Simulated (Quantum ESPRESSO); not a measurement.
# How the atoms of Se vibrate

Selenium (Se), trigonal, space group P3₂21 (No. 154), a = 3.940 Å and c = 5.120 Å. The arrows show how the atoms move in one of the vibrations at the zone centre; half a period later all arrows turn round. Modes computed with LDA in Quantum ESPRESSO (a plane-wave cutoff of 544 eV and 6 × 6 × 6 k-points), at the computed lattice constants.

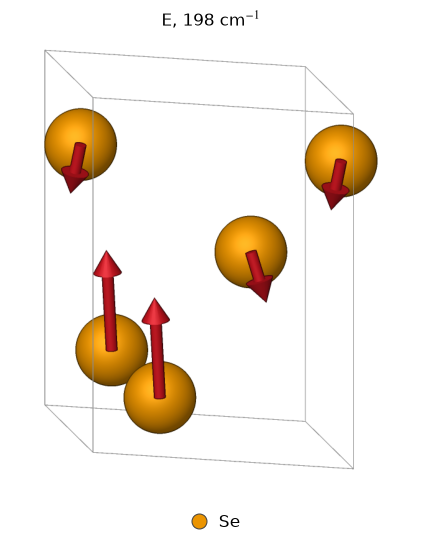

The E mode at 198 cm⁻¹ is twofold, so the motion can also point elsewhere. It absorbs infrared light.

Wall times in the study that this comes from, which may hold more runs than are used here (LDA, Se, 3 atoms, k-mesh 6×6×6, cutoff 40 Ry), on shared hosts:

| program | run | hardware | wall time |
| --- | --- | --- | --- |
| Quantum ESPRESSO's pw.x | SCF | 8 MPI ranks of Arm Neoverse V1 | 4.2 s |
| Quantum ESPRESSO's ph.x | phonons by linear response | 8 MPI ranks of Arm Neoverse V1 | 2.3 min |
| Quantum ESPRESSO's dynmat.x | zone-centre modes, IR and Raman | 1 thread of Arm Neoverse V1 | 0.45 s |

Each time is that of one step. Some steps read the files of earlier runs, which need not all be listed here.

[This study's Quantum ESPRESSO runs used version 7.5.]
